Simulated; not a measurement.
# [Ho(H2O)6]3+ (HoH₁₂O₆ (+3)) (quintet): inputs that go wrong

3 inputs were typed for [Ho(H2O)6]3+ (HoH₁₂O₆ (+3)) (quintet). Each is run as it stands; the log then has to tell whether the result can be used.

The runs use an electronic-structure code, Gaussian basis; the settings change from run to run.

**1. The relaxed structure**

The geometry comes from an earlier relaxation with PBE-D4/def2-SVP; it is a stationary point, not always the lowest conformer. Ho takes a core potential in def2 sets; no spin-orbit term is included.

19 atoms, charge 3, spin multiplicity 5.

Atoms are counted from 1 here; the program's logs count them from 0.

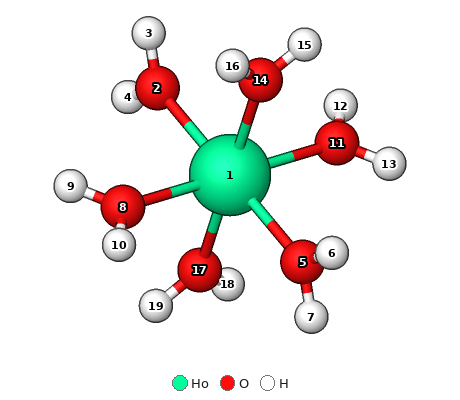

The geometry (holmium green, oxygen red, hydrogen white); atoms are numbered from 1 in the order of the file.

**2. Input 1**

Input file in.yaml:

```yaml
crystal:
  periodic: [false, false, false]
  atoms:
    - {symbol: Ho, position_ang: [0.196525, 0.023764, 0.036292]}
    - {symbol: O, position_ang: [0.370451, 0.341259, 2.359781]}
    - {symbol: H, position_ang: [0.210683, 0.715495, 2.708840]}
    - {symbol: H, position_ang: [0.200452, -0.554693, 3.268071]}
    - {symbol: O, position_ang: [-0.264552, -0.253303, -2.448515]}
    - {symbol: H, position_ang: [-0.245096, 0.835220, -2.871674]}
    - {symbol: H, position_ang: [-0.334684, -0.925185, -3.014311]}
    - {symbol: O, position_ang: [2.351530, -0.011721, -0.483346]}
    - {symbol: H, position_ang: [2.906686, 0.384567, 0.880503]}
    - {symbol: H, position_ang: [2.803562, 0.235712, -1.016054]}
    - {symbol: O, position_ang: [-2.259227, 0.090507, 0.200333]}
    - {symbol: H, position_ang: [-2.885046, -0.212227, 1.016080]}
    - {symbol: H, position_ang: [-2.823177, -0.289186, -0.493738]}
    - {symbol: O, position_ang: [-0.334485, 2.260372, -0.077449]}
    - {symbol: H, position_ang: [-1.074661, 2.965280, -0.202322]}
    - {symbol: H, position_ang: [0.356335, 2.901465, -0.396903]}
    - {symbol: O, position_ang: [0.167556, -2.477406, 0.122945]}
    - {symbol: H, position_ang: [-0.693995, -3.036224, 0.386260]}
    - {symbol: H, position_ang: [1.060142, -3.079402, 0.254687]}
basis:
  gaussian: {orbitals: def2-TZVP}
total_charge: 4
magnetization: {spin_polarized: true, initial_magnetization: 1}
hamiltonian: {xc: {name: wB97X}}
scf: {lower_state_search: off}
```

On the command line:

```
dft run in.yaml --threads 4 --pin off --events-out ev --progress --plain --max-ram 6963MiB
```

The program printed:

```text
Functional definition: wB97X
  name "wB97X"
  cite "Chai & Head-Gordon, J. Chem. Phys. 128, 084106 (2008) doi:10.1063/1.2834918"
  cite "Becke, J. Chem. Phys. 107, 8554 (1997) doi:10.1063/1.475007"
  parameter omega = 0.3/bohr
  parameter cx = 0.157706
  parameter cx1 = 0.726479
  parameter cx2 = 1.04760
  parameter cx3 = -5.70635
  parameter cx4 = 13.2794
  parameter css1 = -4.33879
  parameter css2 = 18.2308
  parameter css3 = -31.7430
  parameter css4 = 17.2901
  parameter cos1 = 2.37031
  parameter cos2 = -11.3995
  parameter cos3 = 6.58405
  parameter cos4 = -3.78132
  # The coefficients of nought are those of the uniform gas.
  exchange = spin_sum(e_x_unif_sr(omega)*poly(b97_u_x, 1 - cx, cx1, cx2, cx3, cx4)) + cx*exact_x_sr(omega)
      + exact_x_lr(omega)
  correlation = spin_sum(e_c_pw_same_spin*poly(b97_u_same, 1, css1, css2, css3, css4))
      + integral(e_c_pw_opposite_spin*poly(b97_u_opposite, 1, cos1, cos2, cos3, cos4))
these checks for a lower state are left out or cut short: stability, starts, cluster_reference, orbital_swaps, neighbouring_geometries, increment
basis functions trapped inside cores are left out: 1
2189 factors; their error is unknown
495 factors; integrals over basis functions are off by at most 1.4e-5 eV
mean field evaluation 1: about -37870.2414 eV, gradient 4.8e2 eV
mean field evaluation 2: about -33724.5198 eV, gradient 1.3e3 eV
mean field evaluation 4: about -35994.3100 eV, gradient 8.3e2 eV
mean field evaluation 8: about -38031.7909 eV, gradient 2.0e2 eV
mean field evaluation 16: about -38212.7031 eV, gradient 7.5e0 eV
mean field evaluation 32: about -38213.3523 eV, gradient 1.6e-1 eV
Error: SIGTERM received: run cancelled behind 48 evaluations of the mean field
```

Wall time 16 min (4 threads of Arm Neoverse V2, shared host).

**Diagnosis.** The run was stopped at its time limit, after 48 evaluations of the mean field. The size of the job: 19 atoms, 351 basis functions. The cure: allow more time or more cores. The input also asks for charge 4 and multiplicity 2, not those of the species named; set them back first. Its coordinates are also moved off the relaxed structure.

**3. Input 2**

Input file in.yaml:

```yaml
crystal:
  periodic: [false, false, false]
  atoms:
    - {symbol: Ho, position_ang: [0.000984, 0.000189, 0.000248]}
    - {symbol: O, position_ang: [0.168135, 0.188707, 2.301494]}
    - {symbol: H, position_ang: [0.150196, 1.010773, 2.847844]}
    - {symbol: H, position_ang: [0.274081, -0.533911, 2.965754]}
    - {symbol: O, position_ang: [-0.166902, -0.186815, -2.300999]}
    - {symbol: H, position_ang: [-0.273622, 0.536438, -2.964476]}
    - {symbol: H, position_ang: [-0.148542, -1.008334, -2.848230]}
    - {symbol: O, position_ang: [2.303160, 0.165476, -0.177096]}
    - {symbol: H, position_ang: [2.963255, 0.276616, 0.548568]}
    - {symbol: H, position_ang: [2.854282, 0.141088, -0.995870]}
    - {symbol: O, position_ang: [-2.300852, -0.166911, 0.179999]}
    - {symbol: H, position_ang: [-2.850204, -0.150140, 1.000070]}
    - {symbol: H, position_ang: [-2.962373, -0.272138, -0.545196]}
    - {symbol: O, position_ang: [-0.182274, 2.301199, -0.175705]}
    - {symbol: H, position_ang: [-1.003763, 2.848656, -0.165333]}
    - {symbol: H, position_ang: [0.541878, 2.964082, -0.279948]}
    - {symbol: O, position_ang: [0.179616, -2.301346, 0.173038]}
    - {symbol: H, position_ang: [-0.546310, -2.962167, 0.278146]}
    - {symbol: H, position_ang: [0.999265, -2.851468, 0.157662]}
basis:
  gaussian: {orbitals: def2-SVP, point_charges: [{charge: -1.00, position_ang: [6.236, 0.416, 0.395]}]}
total_charge: 4
magnetization: {spin_polarized: true, initial_magnetization: 1}
hamiltonian: {xc: {name: B2PLYP}, dispersion: d2}
scf: {omitted_lower_state_checks: [starts]}
output: {forces: true}
```

Launched as before.

The program printed:

```text
Error: YAML parse error: error: line 27 column 47: hamiltonian.dispersion: `d2` is not `none`, `rvv10`, `d3bj`, `d3bjatm`, `d4` or a map `{method: …, s8: …, a1: …, a2_bohr: …}` (numbers without units, a2 in bohr) or `{method: …, functional: …}`
  --> <input>:27:47
   |
25 | total_charge: 4
26 | magnetization: {spin_polarized: true, initial_magnetization: 1}
27 | hamiltonian: {xc: {name: B2PLYP}, dispersion: d2}
   |                                               ^ hamiltonian.dispersion: `d2` is not `none`, `rvv10`, `d3bj`, `d3bjatm`, `d4` or a map `{method: …, s8: …, a1: …, a2_bohr: …}` (numbers without units, a2 in bohr) or `{method: …, functional: …}`
28 | scf: {omitted_lower_state_checks: [starts]}
29 | output: {forces: true}
   |
```

It took 0.05 s on 4 threads of Arm Neoverse V2, shared host.

Diagnosis: Refused before any calculation. d2 isn't among the dispersion terms that the program offers. It also asks for charge 4 and multiplicity 2, another species or state than the molecule above. Cure: name d3bj, d3bjatm, d4 or rvv10, or leave the key out, and remove the point charge, and set charge and spin to those of the species named.

**4. Input 3**

Input file in.yaml:

```yaml
crystal:
  periodic: [false, false, false]
  atoms:
    - {symbol: Ho, position_ang: [0.000984, 0.000189, 0.000248]}
    - {symbol: O, position_ang: [0.168135, 0.188707, 2.301494]}
    - {symbol: H, position_ang: [0.150196, 1.010773, 2.847844]}
    - {symbol: H, position_ang: [0.274081, -0.533911, 2.965754]}
    - {symbol: O, position_ang: [-0.166902, -0.186815, -2.300999]}
    - {symbol: H, position_ang: [-0.273622, 0.536438, -2.964476]}
    - {symbol: H, position_ang: [-0.148542, -1.008334, -2.848230]}
    - {symbol: O, position_ang: [2.303160, 0.165476, -0.177096]}
    - {symbol: H, position_ang: [2.963255, 0.276616, 0.548568]}
    - {symbol: H, position_ang: [2.854282, 0.141088, -0.995870]}
    - {symbol: O, position_ang: [-2.300852, -0.166911, 0.179999]}
    - {symbol: H, position_ang: [-2.850204, -0.150140, 1.000070]}
    - {symbol: H, position_ang: [-2.962373, -0.272138, -0.545196]}
    - {symbol: O, position_ang: [-0.182274, 2.301199, -0.175705]}
    - {symbol: H, position_ang: [-1.003763, 2.848656, -0.165333]}
    - {symbol: H, position_ang: [0.541878, 2.964082, -0.279948]}
    - {symbol: O, position_ang: [0.179616, -2.301346, 0.173038]}
    - {symbol: H, position_ang: [-0.546310, -2.962167, 0.278146]}
    - {symbol: H, position_ang: [0.999265, -2.851468, 0.157662]}
basis:
  gaussian: {orbitals: def2-mTZVP, point_charges: [{charge: -1.00, position_ang: [7.508, -0.888, 0.474]}]}
total_charge: 4
magnetization: {spin_polarized: true, initial_magnetization: 1}
hamiltonian: {xc: {name: HF}}
correlation: {method: mp2, frozen_orbitals: {Ho: 9}}
output: {forces: true}
```

Same command.

The program printed:

```text
Functional definition: HF
  name "HF"
  cite "Fock, Z. Phys. 61, 126 (1930) doi:10.1007/BF01340294"
  parent pbe
  exchange = exact_x
  correlation = 0
basis functions trapped inside cores are left out: 1
Error: "frozen_orbitals" has no count for O
```

Wall time 0.1 s (4 threads of Arm Neoverse V2, shared host).

Diagnosis: The program refused the input. Frozen orbitals are typed for one element alone, and the program wants a count for each. It also asks for charge 4 and multiplicity 2, another species or state than the molecule above. To mend it, leave frozen_orbitals out, or give every element a count that its core really has, and remove the point charge, and set charge and spin to those of the species named.

**5. Summary**

```
input            level    ended                                                                                    cause    time
    1  wB97X/def2-TZVP  timeout                                                                           the time limit  16 min
    2  B2PLYP/def2-SVP  refused                              d2 isn't among the dispersion terms that the program offers  0.05 s
    3   MP2/def2-mTZVP  refused  frozen orbitals are typed for one element alone, and the program wants a count for each   0.1 s
```

In words: 1 timeout, 2 refused. A refusal costs next to no computing time.
